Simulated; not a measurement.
**Run report: Si$_{2}$NH$_{9}$, geometry relaxation (part 1 of 2)**

System: Si$_{2}$NH$_{9}$, SMILES [SiH4].[SiH3]N.
Method: RKS PBE-D4/def2-SVP.

Figures and captions count atoms from 1; the log counts them from 0 in places.

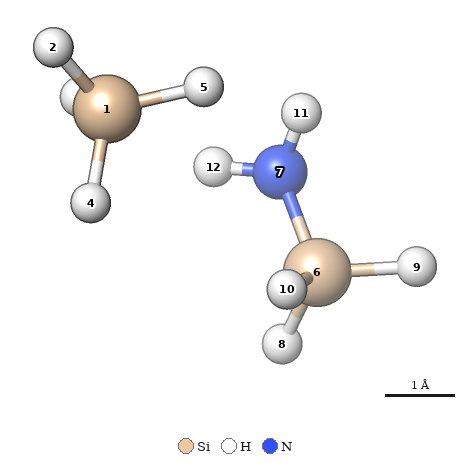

*The input geometry (ball-and-stick view, seen at a tilt; atoms are numbered from 1 in the order of the input).*

Bond lengths as drawn: H–N 1.01 Å, H–Si 1.46 to 1.47 Å and N–Si 1.72 Å.

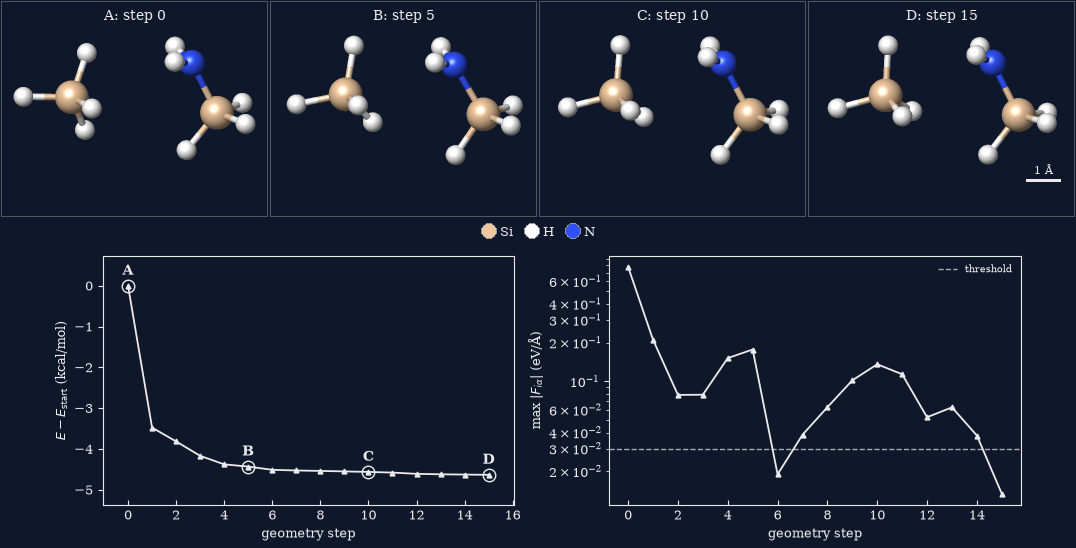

*Frames of the relaxation (ball-and-stick view, seen at a tilt) above the curves, on which the letters mark them (the first geometry is step 0 here and step 1 in the log).*

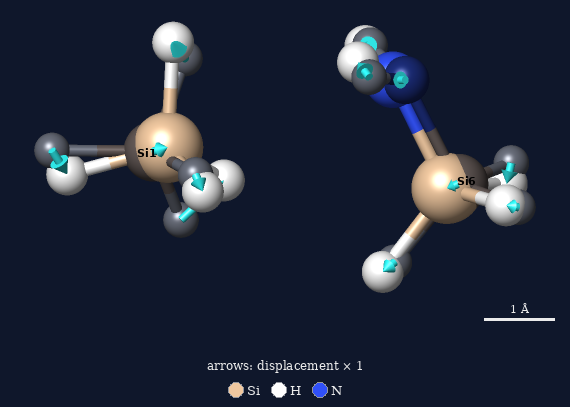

*Start (faint) and end (solid) with the displacements as teal arrows, at true length (ball-and-stick view, seen at a tilt). The two geometries are laid on each other by the best rigid fit.*

H4 moves most after the best rigid fit: 0.84 Å. By element the largest moves are H 0.84 Å, N 0.30 Å, Si 0.24 Å. Among the contacts that change: Si1–H2 1.462 → 1.505 Å, Si6–H10 1.471 → 1.514 Å, Si6–N7 1.723 → 1.746 Å, N7–H11 1.007 → 1.022 Å. Among the angles that change: N7–Si6–H9 105.0° → 108.0°, Si6–N7–H11 118.4° → 121.2°, N7–Si6–H8 104.9° → 107.2°. Over 15 geometry steps the energy falls by 4.63 kcal/mol. The largest force component goes from 0.78 to 0.013 eV/Å. (Atoms are counted from 1 in the order of the input.)

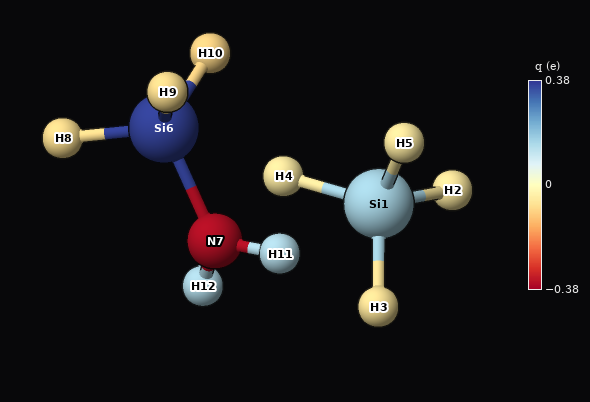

*Mulliken charges, as the colour of each atom (ball-and-stick view, seen at a tilt; atoms are numbered from 1 in the order of the input; Mulliken charges depend strongly on the basis).*

By element: Si +0.15 to +0.36, H −0.09 to +0.14 and N −0.35 e.

The input and output of the run follow.

Input file:
```yaml
crystal:
  periodic: [false, false, false]
  atoms:
    - {symbol: Si, position_ang: [-0.038200, 0.036000, -2.349400]}
    - {symbol: H, position_ang: [0.238800, 0.219800, -3.772600]}
    - {symbol: H, position_ang: [0.358800, -1.318000, -1.961900]}
    - {symbol: H, position_ang: [-1.464800, 0.216600, -2.097800]}
    - {symbol: H, position_ang: [0.733200, 1.009100, -1.579100]}
    - {symbol: Si, position_ang: [-0.464300, 0.301900, 2.025100]}
    - {symbol: N, position_ang: [0.834400, -0.595200, 1.334300]}
    - {symbol: H, position_ang: [-1.344200, -0.703700, 2.615700]}
    - {symbol: H, position_ang: [0.160400, 1.162800, 3.027600]}
    - {symbol: H, position_ang: [-1.232400, 1.132100, 1.084500]}
    - {symbol: H, position_ang: [1.609200, -0.088100, 0.937500]}
    - {symbol: H, position_ang: [0.609100, -1.373300, 0.736100]}
basis:
  gaussian: {orbitals: def2-SVP}
hamiltonian: {xc: pbe, dispersion: d4}
relax: {f_tol: 0.03, max_steps: 250}
```

Command:
```bash
dft run in.yaml --threads 4 --pin off --events-out ev --progress --plain --max-ram 9574MiB
```

Log:
```
Functional definition: PBE
  name "PBE"
  cite "Perdew, Burke & Ernzerhof, Phys. Rev. Lett. 77, 3865 (1996) doi:10.1103/PhysRevLett.77.3865"
  parent pbe
  parameter kappa = 0.804
  parameter beta = 0.06672455060314922
  exchange = pbe_x(kappa = kappa, mu = beta*pi^2/3)
  correlation = pbe_c(beta = beta)
1086 factors; their error is unknown
mean field evaluation 1: about -17367.0040 eV, gradient 6.0e1 eV
mean field evaluation 2: about -17339.8104 eV, gradient 1.1e2 eV
mean field evaluation 4: about -17374.6845 eV, gradient 3.0e0 eV
mean field evaluation 8: about -17374.7206 eV, gradient 2.3e-2 eV
mean field evaluation 16: about -17374.6420 eV, gradient 5.9e-5 eV
mean field -17374.64197957 eV, -638.5063157940 hartree, gradient 5.9e-5 eV, S^2 0.000000; 0 other end points of the search recorded, 0 dependent functions left out
the calculation of the forces begins
reference -17374.64202117 eV, -638.5063173227 hartree; 22, 22 occupied and 73, 73 virtual orbitals, 1086 factors
relax step   1: F+E_penalty+E_count = -17374.82495152 eV  Δ(F+E_penalty+E_count) = +0.000e0 eV  max|allowed force component| = 7.762e-1 eV/Å  Δτ_max = 0.0000 Å  (24 SCF iters, accepted)
these checks for a lower state are left out or cut short: starts, cluster_reference, orbital_swaps, neighbouring_geometries, increment
1086 factors; their error is unknown
mean field -17374.78207890 eV, -638.5114643491 hartree, gradient 2.3e-5 eV, S^2 0.000000; 0 other end points of the search recorded, 0 dependent functions left out
[... from here on the field's lines of each further geometry are left out, up to the last ...]
relax step   2: F+E_penalty+E_count = -17374.97566422 eV  Δ(F+E_penalty+E_count) = -1.507e-1 eV  max|allowed force component| = 2.107e-1 eV/Å  Δτ_max = 0.1424 Å  (26 SCF iters, accepted)
relax step   3: F+E_penalty+E_count = -17374.99037290 eV  Δ(F+E_penalty+E_count) = -1.471e-2 eV  max|allowed force component| = 7.844e-2 eV/Å  Δτ_max = 0.0907 Å  (26 SCF iters, accepted)
relax step   4: F+E_penalty+E_count = -17375.00565323 eV  Δ(F+E_penalty+E_count) = -1.528e-2 eV  max|allowed force component| = 7.875e-2 eV/Å  Δτ_max = 0.2000 Å  (24 SCF iters, accepted)
relax step   5: F+E_penalty+E_count = -17375.01473178 eV  Δ(F+E_penalty+E_count) = -9.079e-3 eV  max|allowed force component| = 1.517e-1 eV/Å  Δτ_max = 0.1936 Å  (24 SCF iters, accepted)
relax step   6: F+E_penalty+E_count = -17375.01708413 eV  Δ(F+E_penalty+E_count) = -2.352e-3 eV  max|allowed force component| = 1.768e-1 eV/Å  Δτ_max = 0.1225 Å  (26 SCF iters, accepted)
relax step   7: F+E_penalty+E_count = -17375.02052938 eV  Δ(F+E_penalty+E_count) = -3.445e-3 eV  max|allowed force component| = 1.895e-2 eV/Å  Δτ_max = 0.0309 Å  (27 SCF iters, accepted)
relax step   8: F+E_penalty+E_count = -17375.02123284 eV  Δ(F+E_penalty+E_count) = -7.035e-4 eV  max|allowed force component| = 3.845e-2 eV/Å  Δτ_max = 0.0496 Å  (26 SCF iters, accepted)
relax step   9: F+E_penalty+E_count = -17375.02169923 eV  Δ(F+E_penalty+E_count) = -4.664e-4 eV  max|allowed force component| = 6.298e-2 eV/Å  Δτ_max = 0.0412 Å  (25 SCF iters, accepted)
relax step  10: F+E_penalty+E_count = -17375.02222634 eV  Δ(F+E_penalty+E_count) = -5.271e-4 eV  max|allowed force component| = 1.018e-1 eV/Å  Δτ_max = 0.0556 Å  (26 SCF iters, accepted)
relax step  11: F+E_penalty+E_count = -17375.02275667 eV  Δ(F+E_penalty+E_count) = -5.303e-4 eV  max|allowed force component| = 1.358e-1 eV/Å  Δτ_max = 0.0748 Å  (26 SCF iters, accepted)
relax step  12: F+E_penalty+E_count = -17375.02347268 eV  Δ(F+E_penalty+E_count) = -7.160e-4 eV  max|allowed force component| = 1.136e-1 eV/Å  Δτ_max = 0.0263 Å  (26 SCF iters, accepted)
relax step  13: F+E_penalty+E_count = -17375.02480890 eV  Δ(F+E_penalty+E_count) = -1.336e-3 eV  max|allowed force component| = 5.262e-2 eV/Å  Δτ_max = 0.1036 Å  (26 SCF iters, accepted)
relax step  14: F+E_penalty+E_count = -17375.02528315 eV  Δ(F+E_penalty+E_count) = -4.742e-4 eV  max|allowed force component| = 6.283e-2 eV/Å  Δτ_max = 0.0554 Å  (26 SCF iters, accepted)
relax step  15: F+E_penalty+E_count = -17375.02557753 eV  Δ(F+E_penalty+E_count) = -2.944e-4 eV  max|allowed force component| = 3.792e-2 eV/Å  Δτ_max = 0.0155 Å  (27 SCF iters, accepted)
the calculation of the forces begins
reference -17374.82323683 eV, -638.5129768754 hartree; 22, 22 occupied and 73, 73 virtual orbitals, 1086 factors
relax step  16: F+E_penalty+E_count = -17375.02585575 eV  Δ(F+E_penalty+E_count) = -2.782e-4 eV  max|allowed force component| = 1.339e-2 eV/Å  Δτ_max = 0.0283 Å  (26 SCF iters, accepted)
1086 factors; their error is unknown
mean field evaluation 128: about -17374.9009 eV, gradient 7.8e-1 eV
mean field -17374.82319611 eV, -638.5129753790 hartree, gradient 1.9e-5 eV, S^2 0.000000; 1 other end points of the search recorded, 0 dependent functions left out
the calculation of the forces begins
reference -17374.82323683 eV, -638.5129768754 hartree; 22, 22 occupied and 73, 73 virtual orbitals, 1086 factors
Total energy: -17375.02589647 eV, -638.5204244798 hartree
Atom 0 at     0.075417     0.038122    -2.133040 Å, force    -0.008312    -0.013387    -0.003078 eV/Å
Atom 1 at    -0.155491     0.343963    -3.588049 Å, force     0.003629     0.000007     0.000554 eV/Å
Atom 2 at     1.029603    -1.121026    -2.037114 Å, force    -0.001819     0.008170    -0.000349 eV/Å
Atom 3 at    -1.235751    -0.323001    -1.497048 Å, force     0.002951     0.001506    -0.000769 eV/Å
Atom 4 at     0.664711     1.246956    -1.466814 Å, force     0.002917     0.004888     0.003168 eV/Å
Atom 5 at    -0.477479     0.378698     1.864914 Å, force     0.001171    -0.007095    -0.008060 eV/Å
Atom 6 at     0.663548    -0.719081     1.128716 Å, force    -0.006014     0.006109     0.004277 eV/Å
Atom 7 at    -1.524402    -0.458049     2.547562 Å, force     0.004892     0.002008     0.000521 eV/Å
Atom 8 at     0.264354     1.217050     2.869976 Å, force     0.000882    -0.001222    -0.001118 eV/Å
Atom 9 at    -1.196131     1.330264     0.932292 Å, force     0.002139     0.000334     0.001670 eV/Å
Atom 10 at     1.550907    -0.384196     0.749031 Å, force    -0.005612    -0.002202     0.002339 eV/Å
Atom 11 at     0.340713    -1.549699     0.629575 Å, force     0.003176     0.000883     0.000845 eV/Å
Dipole moment:     0.124596    -0.107056    -0.135328 e Å
```

Trajectory as extended XYZ (Å, eV, eV/Å), 16 frames, from step=1 to step=16:
```
12
Properties=species:S:1:pos:R:3:forces:R:3 step=1 energy=-17374.82495
Si   -0.0382    0.0360   -2.3494    0.0589  -0.0119   0.0477
H     0.2388    0.2198   -3.7726    0.1308   0.1009  -0.7762
H     0.3588   -1.3180   -1.9619    0.2083  -0.7162   0.2096
H    -1.4648    0.2166   -2.0978   -0.7758   0.1014   0.1692
H     0.7332    1.0091   -1.5791    0.4065   0.5257   0.4088
Si   -0.4643    0.3019    2.0251    0.3333  -0.1836  -0.1755
N     0.8344   -0.5952    1.3343    0.1847  -0.2004   0.1962
H    -1.3442   -0.7037    2.6157   -0.6206  -0.4140   0.3953
H     0.1604    1.1628    3.0276    0.1414   0.5690   0.6087
H    -1.2324    1.1321    1.0845   -0.5125   0.4924  -0.3972
H     1.6092   -0.0881    0.9375    0.5929   0.3582  -0.2603
H     0.6091   -1.3733    0.7361   -0.1480  -0.6214  -0.4263
12
Properties=species:S:1:pos:R:3:forces:R:3 step=2 energy=-17374.97566
Si   -0.0194    0.0293   -2.2301    0.0167   0.0202   0.0075
H     0.2409    0.2165   -3.6867    0.0215   0.0215  -0.2107
H     0.3887   -1.3513   -1.8390    0.0716  -0.1962   0.0296
H    -1.4720    0.2115   -1.9557   -0.2027   0.0207   0.0717
H     0.7687    1.0282   -1.4551    0.1240   0.1448   0.0739
Si   -0.4524    0.2940    1.9486   -0.0467   0.0320  -0.0118
N     0.8395   -0.6029    1.2062    0.0724  -0.0721   0.0408
H    -1.3794   -0.6917    2.5775   -0.1190  -0.1405   0.1002
H     0.1370    1.1939    2.9838    0.0879   0.1101   0.1452
H    -1.2806    1.1586    1.0397   -0.1148   0.1227  -0.1296
H     1.6241   -0.0915    0.8028    0.1177   0.0697  -0.0499
H     0.6048   -1.3947    0.6081   -0.0286  -0.1329  -0.0669
12
Properties=species:S:1:pos:R:3:forces:R:3 step=3 energy=-17374.99037
Si   -0.0084    0.0379   -2.2860   -0.0073  -0.0164   0.0086
H     0.2122    0.2224   -3.7628   -0.0299   0.0054   0.0187
H     0.4223   -1.3538   -1.9084    0.0168   0.0265  -0.0011
H    -1.4664    0.2103   -1.9616    0.0439  -0.0002   0.0130
H     0.8037    1.0542   -1.5347    0.0082  -0.0149  -0.0144
Si   -0.4619    0.2961    1.9849   -0.0640   0.0382   0.0347
N     0.8334   -0.6111    1.2456    0.0298  -0.0430  -0.0784
H    -1.3884   -0.6948    2.6368    0.0103   0.0097  -0.0144
H     0.1375    1.2057    3.0241   -0.0034  -0.0038  -0.0191
H    -1.3014    1.1638    1.0662    0.0146  -0.0195   0.0141
H     1.6159   -0.1035    0.8236   -0.0243  -0.0176   0.0108
H     0.6014   -1.4273    0.6723    0.0054   0.0355   0.0275
```

Time and hardware: the run behind this (12 atoms in its input) needed 14 s of wall time on 4 threads of Arm Neoverse V1. The host was shared with other jobs. The program was a development build.
